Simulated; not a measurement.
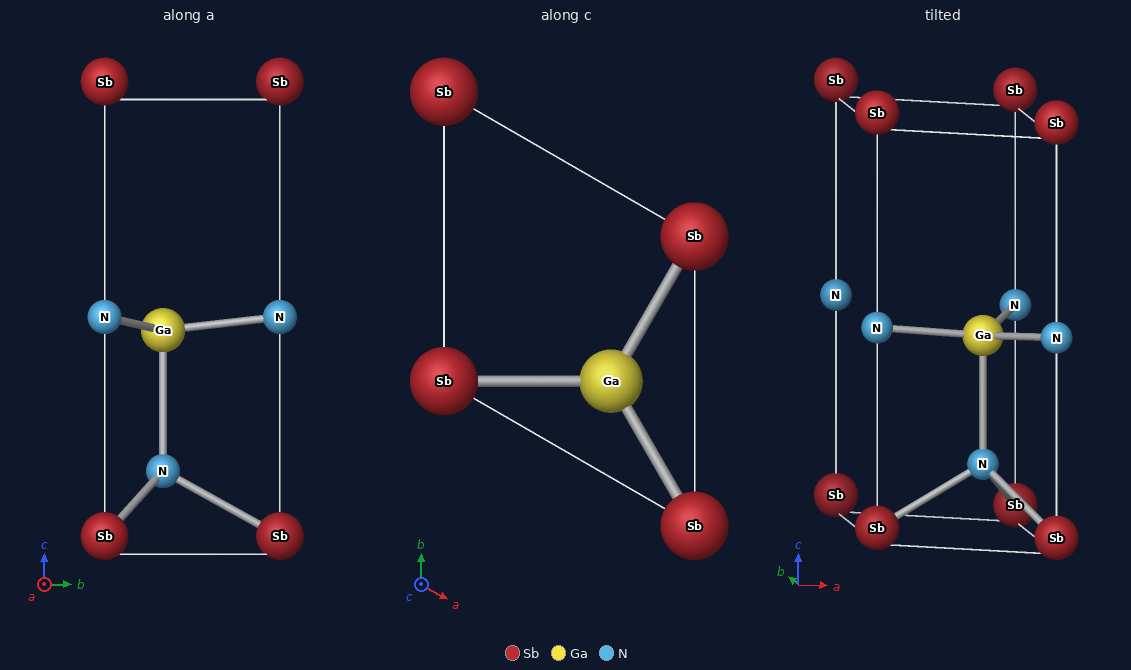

Ball-and-stick representation of a periodic structure, projected along the a axis, along the c axis and slightly off an axis. One conventional unit cell is framed, with atoms on its boundary repeated.

What is this?

- The solid is GaSbN₂.
- It belongs to space group P3m1 (No. 156) and has a primitive hexagonal lattice.
- One cell contains 1 Ga, 1 Sb, 2 N, 4 atoms in all.
- Sb is coordinated by three N in a trigonal pyramidal arrangement. Around each Ga lie four N. N takes two kinds of site: 1c with three Sb and one Ga in a distorted tetrahedral arrangement; 1a with three Ga in a trigonal planar arrangement.
- The bonds build GaSbN2 layers parallel to (001).

The structure comes from a structure listed in the Materials Project, with elements exchanged, so it need not be a known form of the compound. The structure drawn was relaxed with DFT r2SCAN, scalar-relativistic, plane waves, PAW.

Time and hardware: the r2SCAN cell relaxation behind this (4 atoms in its input) needed 42 s of wall time on 2 threads of virtual AMD Turin (Zen 5), with a peak memory of 0.61 GiB. The host was shared with other jobs. The program was a development build.
